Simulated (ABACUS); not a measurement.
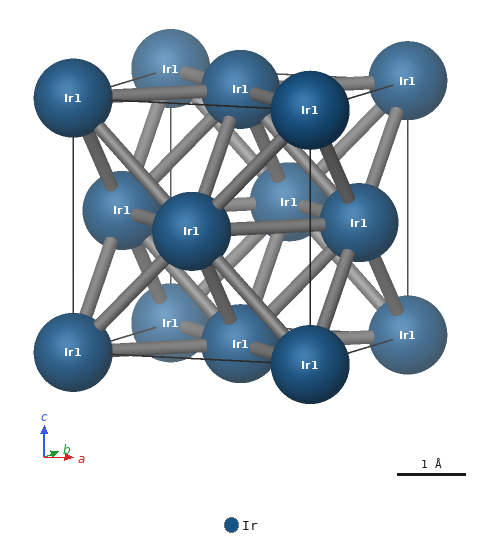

Fig. 1: The structure (ball-and-stick view of the cell 4 times as large as that of the calculation, set on its symmetry axes, seen slightly off an axis; atoms are numbered from 1 in the order of the input). Near neighbours in the crystal (not all of them lie inside the picture): Ir has 12 Ir at 2.69 Å.

Run report: Ir, single-point calculation at one volume of an equation of state (part 1 of 2)

The run: single-point calculation at one volume of an equation of state of Ir (1 atom in the cell). Method and program: Kohn-Sham DFT of a periodic cell, rSCAN, SG15 ONCV 1.2 PBE, no spin polarisation (ABACUS 3.10.1).

The structure derives from an entry of the Crystallography Open Database. It belongs to a series of runs on one base structure; here: volume scaled by 0.98.

**Input file**
```python
"""ABACUS run from a structure file: ASE reads it, the script writes STRU, KPT and INPUT."""
import re
import subprocess
import spglib
from ase import Atoms
from ase.io import read
from ase.units import Bohr

atoms = read("Ir.cif")
cell, frac, numbers = spglib.standardize_cell((atoms.cell[:], atoms.get_scaled_positions(), atoms.numbers), to_primitive=True, symprec=1e-4)
atoms = Atoms(numbers=numbers, cell=cell, scaled_positions=frac, pbc=True)  # the primitive cell
atoms = atoms[(-atoms.numbers).argsort(kind="stable")]  # ABACUS lists atoms element by element
pseudo = {'Ir': 'Ir_ONCV_PBE-1.2.upf'}
orbital = {}
magmoms = None
kmesh = [8, 8, 8]
params = {
    'suffix': 'Ir',
    'calculation': 'scf',
    'basis_type': 'pw',
    'pseudo_dir': './',
    'symmetry': 1,
    'dft_functional': 'MGGA_X_RSCAN+MGGA_C_RSCAN',
    'ecutwfc': 79,
    'pseudo_rcut': 10,
    'nspin': 1,
    'nbands': 13,
    'ks_solver': 'dav',
    'smearing_method': 'fd',
    'smearing_sigma': 0.00367493,
    'scf_thr': 1e-08,
    'scf_nmax': 100,
    'mixing_type': 'broyden',
    'mixing_beta': 0.7,
    'cal_force': 1,
    'cal_stress': 1,
    'mixing_tau': 1,
    'kpar': 4,
}

symbols = atoms.get_chemical_symbols()
elements = list(dict.fromkeys(symbols))
lines = ["ATOMIC_SPECIES"] + [f"{e} {atoms.get_masses()[symbols.index(e)]:.4f} {pseudo[e]}" for e in elements]
if orbital:
    lines += ["", "NUMERICAL_ORBITAL"] + [orbital[e] for e in elements]
lines += ["", "LATTICE_CONSTANT", f"{1 / Bohr:.10f}", "", "LATTICE_VECTORS"]
lines += [" ".join(f"{x:.10f}" for x in v) for v in atoms.cell]
lines += ["", "ATOMIC_POSITIONS", "Direct"]
for e in elements:
    lines += ["", e, "0.0", str(symbols.count(e))]
    for i, p in enumerate(atoms.get_scaled_positions(wrap=False)):
        if symbols[i] == e:
            mag = "" if magmoms is None else " mag " + " ".join(str(x) for x in (magmoms[i] if isinstance(magmoms[i], list) else [magmoms[i]]))
            lines.append(" ".join(f"{x:.10f}" for x in p) + " 1 1 1" + mag)
open("STRU", "w").write("\n".join(lines) + "\n")
open("KPT", "w").write("K_POINTS\n0\nGamma\n%d %d %d 0 0 0\n" % tuple(kmesh))
open("INPUT", "w").write("INPUT_PARAMETERS\n" + "".join(f"{k:<20s}{v}\n" for k, v in params.items()))

done = subprocess.run(['mpirun', '-np', '4', 'abacus'])
if done.returncode:
    raise SystemExit(done.returncode)
log = open("OUT.Ir/running_scf.log").read()
print("final energy (eV):", re.findall(r"FINAL_ETOT_IS (\S+)", log))
```

**File Ir.cif**
```
data_Ir
_cell_length_a 3.80548647
_cell_length_b 3.80548647
_cell_length_c 3.80548647
_cell_angle_alpha 90.00000000
_cell_angle_beta 90.00000000
_cell_angle_gamma 90.00000000
_space_group_name_H-M_alt 'Fm-3m'
_space_group_name_Hall '-F 4 2 3'
_space_group_IT_number 225
loop_
_space_group_symop_operation_xyz
'x,y,z'
'-x,-y,-z'
'-y,x,z'
'y,-x,-z'
'-x,-y,z'
'x,y,-z'
'y,-x,z'
'-y,x,-z'
'x,-y,-z'
'-x,y,z'
'-y,-x,-z'
'y,x,z'
'-x,y,-z'
'x,-y,z'
'y,x,-z'
'-y,-x,z'
'z,x,y'
'-z,-x,-y'
'z,-y,x'
'-z,y,-x'
'z,-x,-y'
'-z,x,y'
'z,y,-x'
'-z,-y,x'
'-z,x,-y'
'z,-x,y'
'-z,-y,-x'
'z,y,x'
'-z,-x,y'
'z,x,-y'
'-z,y,x'
'z,-y,-x'
'y,z,x'
'-y,-z,-x'
'x,z,-y'
'-x,-z,y'
'-y,z,-x'
'y,-z,x'
'-x,z,y'
'x,-z,-y'
'-y,-z,x'
'y,z,-x'
'-x,-z,-y'
'x,z,y'
'y,-z,-x'
'-y,z,x'
'x,-z,y'
'-x,z,-y'
'x,y+1/2,z+1/2'
'-x,-y+1/2,-z+1/2'
'-y,x+1/2,z+1/2'
'y,-x+1/2,-z+1/2'
'-x,-y+1/2,z+1/2'
'x,y+1/2,-z+1/2'
'y,-x+1/2,z+1/2'
'-y,x+1/2,-z+1/2'
'x,-y+1/2,-z+1/2'
'-x,y+1/2,z+1/2'
'-y,-x+1/2,-z+1/2'
'y,x+1/2,z+1/2'
'-x,y+1/2,-z+1/2'
'x,-y+1/2,z+1/2'
'y,x+1/2,-z+1/2'
'-y,-x+1/2,z+1/2'
'z,x+1/2,y+1/2'
'-z,-x+1/2,-y+1/2'
'z,-y+1/2,x+1/2'
'-z,y+1/2,-x+1/2'
'z,-x+1/2,-y+1/2'
'-z,x+1/2,y+1/2'
'z,y+1/2,-x+1/2'
'-z,-y+1/2,x+1/2'
'-z,x+1/2,-y+1/2'
'z,-x+1/2,y+1/2'
'-z,-y+1/2,-x+1/2'
'z,y+1/2,x+1/2'
'-z,-x+1/2,y+1/2'
'z,x+1/2,-y+1/2'
'-z,y+1/2,x+1/2'
'z,-y+1/2,-x+1/2'
'y,z+1/2,x+1/2'
'-y,-z+1/2,-x+1/2'
'x,z+1/2,-y+1/2'
'-x,-z+1/2,y+1/2'
'-y,z+1/2,-x+1/2'
'y,-z+1/2,x+1/2'
'-x,z+1/2,y+1/2'
'x,-z+1/2,-y+1/2'
'-y,-z+1/2,x+1/2'
'y,z+1/2,-x+1/2'
'-x,-z+1/2,-y+1/2'
'x,z+1/2,y+1/2'
'y,-z+1/2,-x+1/2'
'-y,z+1/2,x+1/2'
'x,-z+1/2,y+1/2'
'-x,z+1/2,-y+1/2'
'x+1/2,y,z+1/2'
'-x+1/2,-y,-z+1/2'
'-y+1/2,x,z+1/2'
'y+1/2,-x,-z+1/2'
'-x+1/2,-y,z+1/2'
'x+1/2,y,-z+1/2'
'y+1/2,-x,z+1/2'
'-y+1/2,x,-z+1/2'
'x+1/2,-y,-z+1/2'
'-x+1/2,y,z+1/2'
'-y+1/2,-x,-z+1/2'
'y+1/2,x,z+1/2'
'-x+1/2,y,-z+1/2'
'x+1/2,-y,z+1/2'
'y+1/2,x,-z+1/2'
'-y+1/2,-x,z+1/2'
'z+1/2,x,y+1/2'
'-z+1/2,-x,-y+1/2'
'z+1/2,-y,x+1/2'
'-z+1/2,y,-x+1/2'
'z+1/2,-x,-y+1/2'
'-z+1/2,x,y+1/2'
'z+1/2,y,-x+1/2'
'-z+1/2,-y,x+1/2'
'-z+1/2,x,-y+1/2'
'z+1/2,-x,y+1/2'
'-z+1/2,-y,-x+1/2'
'z+1/2,y,x+1/2'
'-z+1/2,-x,y+1/2'
'z+1/2,x,-y+1/2'
'-z+1/2,y,x+1/2'
'z+1/2,-y,-x+1/2'
'y+1/2,z,x+1/2'
'-y+1/2,-z,-x+1/2'
'x+1/2,z,-y+1/2'
'-x+1/2,-z,y+1/2'
'-y+1/2,z,-x+1/2'
'y+1/2,-z,x+1/2'
'-x+1/2,z,y+1/2'
'x+1/2,-z,-y+1/2'
'-y+1/2,-z,x+1/2'
'y+1/2,z,-x+1/2'
'-x+1/2,-z,-y+1/2'
'x+1/2,z,y+1/2'
'y+1/2,-z,-x+1/2'
'-y+1/2,z,x+1/2'
'x+1/2,-z,y+1/2'
'-x+1/2,z,-y+1/2'
'x+1/2,y+1/2,z'
'-x+1/2,-y+1/2,-z'
'-y+1/2,x+1/2,z'
'y+1/2,-x+1/2,-z'
'-x+1/2,-y+1/2,z'
'x+1/2,y+1/2,-z'
'y+1/2,-x+1/2,z'
'-y+1/2,x+1/2,-z'
'x+1/2,-y+1/2,-z'
'-x+1/2,y+1/2,z'
'-y+1/2,-x+1/2,-z'
'y+1/2,x+1/2,z'
'-x+1/2,y+1/2,-z'
'x+1/2,-y+1/2,z'
'y+1/2,x+1/2,-z'
'-y+1/2,-x+1/2,z'
'z+1/2,x+1/2,y'
'-z+1/2,-x+1/2,-y'
'z+1/2,-y+1/2,x'
'-z+1/2,y+1/2,-x'
'z+1/2,-x+1/2,-y'
'-z+1/2,x+1/2,y'
'z+1/2,y+1/2,-x'
'-z+1/2,-y+1/2,x'
'-z+1/2,x+1/2,-y'
'z+1/2,-x+1/2,y'
'-z+1/2,-y+1/2,-x'
'z+1/2,y+1/2,x'
'-z+1/2,-x+1/2,y'
'z+1/2,x+1/2,-y'
'-z+1/2,y+1/2,x'
'z+1/2,-y+1/2,-x'
'y+1/2,z+1/2,x'
'-y+1/2,-z+1/2,-x'
'x+1/2,z+1/2,-y'
'-x+1/2,-z+1/2,y'
'-y+1/2,z+1/2,-x'
'y+1/2,-z+1/2,x'
'-x+1/2,z+1/2,y'
'x+1/2,-z+1/2,-y'
'-y+1/2,-z+1/2,x'
'y+1/2,z+1/2,-x'
'-x+1/2,-z+1/2,-y'
'x+1/2,z+1/2,y'
'y+1/2,-z+1/2,-x'
'-y+1/2,z+1/2,x'
'x+1/2,-z+1/2,y'
'-x+1/2,z+1/2,-y'
loop_
_atom_site_label
_atom_site_type_symbol
_atom_site_symmetry_multiplicity
_atom_site_Wyckoff_symbol
_atom_site_fract_x
_atom_site_fract_y
_atom_site_fract_z
_atom_site_occupancy
Ir1 Ir 4 a 0.0000000000 0.0000000000 0.0000000000 1
```

**File INPUT**
```
INPUT_PARAMETERS
suffix              Ir
calculation         scf
basis_type          pw
pseudo_dir          ./
symmetry            1
dft_functional      MGGA_X_RSCAN+MGGA_C_RSCAN
ecutwfc             79
pseudo_rcut         10
nspin               1
nbands              13
ks_solver           dav
smearing_method     fd
smearing_sigma      0.00367493
scf_thr             1e-08
scf_nmax            100
mixing_type         broyden
mixing_beta         0.7
cal_force           1
cal_stress          1
mixing_tau          1
kpar                4
```

**File STRU**
```
ATOMIC_SPECIES
Ir 192.2170 Ir_ONCV_PBE-1.2.upf

LATTICE_CONSTANT
1.8897261258

LATTICE_VECTORS
0.0000000000 1.9027432350 1.9027432350
1.9027432350 0.0000000000 1.9027432350
1.9027432350 1.9027432350 0.0000000000

ATOMIC_POSITIONS
Direct

Ir
0.0
1
0.0000000000 0.0000000000 -0.0000000000 1 1 1
```

**File KPT**
```
K_POINTS
0
Gamma
8 8 8 0 0 0
```

Hardware: 4 threads of Intel Xeon (Sapphire Rapids), 16 GiB of memory available, shared host.

Run as:
```bash
OMP_NUM_THREADS=1 python run_abacus.py > log
```

**Log**
```
ABACUS v3.10.1

               Atomic-orbital Based Ab-initio Computation at UStc

 ------------------------------------------------------------------------------------

 READING GENERAL INFORMATION
                           global_out_dir = OUT.Ir/
                           global_in_card = INPUT
                               pseudo_dir = ./
                              orbital_dir =
                                    DSIZE = 4
                                    GSIZE = 1

 READING UNITCELL INFORMATION
                                    ntype = 1
                  lattice constant (Bohr) = 1.88973
              lattice constant (Angstrom) = 1

 READING ATOM TYPE 1
                               atom label = Ir
                      L=0, number of zeta = 1
                      L=1, number of zeta = 1
                      L=2, number of zeta = 1
             number of atom for this type = 1

                        TOTAL ATOM NUMBER = 1
DIRECT COORDINATES
    atom                   x                   y                   z     mag                  vx                  vy                  vz
taud_Ir1            0.0000000000        0.0000000000        0.0000000000  0.0000        0.0000000000        0.0000000000        0.0000000000

                          Volume (Bohr^3) = 92.9752
                             Volume (A^3) = 13.7775

 Lattice vectors: (Cartesian coordinate: in unit of a_0)
                   +0            +1.90274            +1.90274
             +1.90274                  +0            +1.90274
             +1.90274            +1.90274                  +0
 Reciprocal vectors: (Cartesian coordinate: in unit of 2 pi/a_0)
            -0.262778           +0.262778           +0.262778
            +0.262778           -0.262778           +0.262778
            +0.262778           +0.262778           -0.262778
 The esolver type has been set to : ksdft_pw

                PAO radial cut off (Bohr) = 10

 Read in pseudopotential file is Ir_ONCV_PBE-1.2.upf
                     pseudopotential type = NC
          exchange-correlation functional = PBE
                 nonlocal core correction = 0
                        valence electrons = 17
                                     lmax = 3
                           number of zeta = 0
                     number of projectors = 8
                           L of projector = 0
                           L of projector = 0
                           L of projector = 1
                           L of projector = 1
                           L of projector = 2
                           L of projector = 2
                           L of projector = 3
                           L of projector = 3
 XC functional updated to : MGGA_X_RSCAN+MGGA_C_RSCAN
          exchange-correlation functional = MGGA_X_RSCAN+MGGA_C_RSCAN
     initial pseudo atomic orbital number = 0

 SETUP THE ELECTRONS NUMBER
            electron number of element Ir = 17
      total electron number of element Ir = 17
            AUTOSET number of electrons:  = 17
                           occupied bands = 9
                                   NBANDS = 13
                                   NLOCAL = 9

%%%%%%%%%%%%%%%%%%%%%%%%%%%%%%%%%%%%%%%%%%%%%%%%%%%%%%%%%%%%%%%%%%%%%%%%%%%%%%%%%%%%%%%%%%%%%%%%%%%%%%%%%%
 Warning: the number of valence electrons in pseudopotential > 9 for Ir: [Xe] 4f14 5d7 6s2
 Pseudopotentials with additional electrons can yield (more) accurate outcomes, but may be less efficient.
 If you're confident that your chosen pseudopotential is appropriate, you can safely ignore this warning.
%%%%%%%%%%%%%%%%%%%%%%%%%%%%%%%%%%%%%%%%%%%%%%%%%%%%%%%%%%%%%%%%%%%%%%%%%%%%%%%%%%%%%%%%%%%%%%%%%%%%%%%%%%

 SETUP THE PLANE WAVE BASIS
 energy cutoff for charge/potential (unit:Ry) = 316
            fft grid for charge/potential = [ 30, 30, 30 ]
                        fft grid division = [ 1, 1, 1 ]
        big fft grid for charge/potential = [ 30, 30, 30 ]
                                     nbxx = 27000
                                     nrxx = 27000

 SETUP PLANE WAVES FOR CHARGE/POTENTIAL
                    number of plane waves = 8801
                         number of sticks = 559

 PARALLEL PW FOR CHARGE/POTENTIAL
     PROC   COLUMNS(POT)             PW
        1            559           8801
 --------------- sum -------------------
        1            559           8801
                            number of |g| = 140
                                  max |g| = 28.3806
                                  min |g| = 0

----------- Double Check Mixing Parameters Begin ------------
mixing_type: broyden
mixing_beta: 0.7
mixing_gg0: 1
mixing_gg0_min: 0.1
mixing_ndim: 8
----------- Double Check Mixing Parameters End ------------

 LATTICE VECTORS: (CARTESIAN COORDINATE: IN UNIT OF A0)
                   +0            +1.90274            +1.90274
             +1.90274                  +0            +1.90274
             +1.90274            +1.90274                  +0
                       right hand lattice = 1
                                   NORM_A = 2.69089
                                   NORM_B = 2.69089
                                   NORM_C = 2.69089
                           ALPHA (DEGREE) = 60
                           BETA  (DEGREE) = 60
                           GAMMA (DEGREE) = 60

 The lattice vectors have been changed (STRU_SIMPLE.cif)

(for optimal symmetric configuration:)
                             BRAVAIS TYPE = 3
                     BRAVAIS LATTICE NAME = 03. Cubic F (face-centered)
                                    ibrav = 3
                                    IBRAV = 3
                                  BRAVAIS = FACE CENTERED CUBIC
                       LATTICE CONSTANT A = 3.80549
Original cell was already a primitive cell.
                        ROTATION MATRICES = 48
              PURE POINT GROUP OPERATIONS = 48
                   SPACE GROUP OPERATIONS = 48
                              POINT GROUP = O_h
               POINT GROUP IN SPACE GROUP = O_h
```

Hardware: 4 MPI ranks of Intel Xeon Platinum 8488C (Sapphire Rapids). The machine was shared.
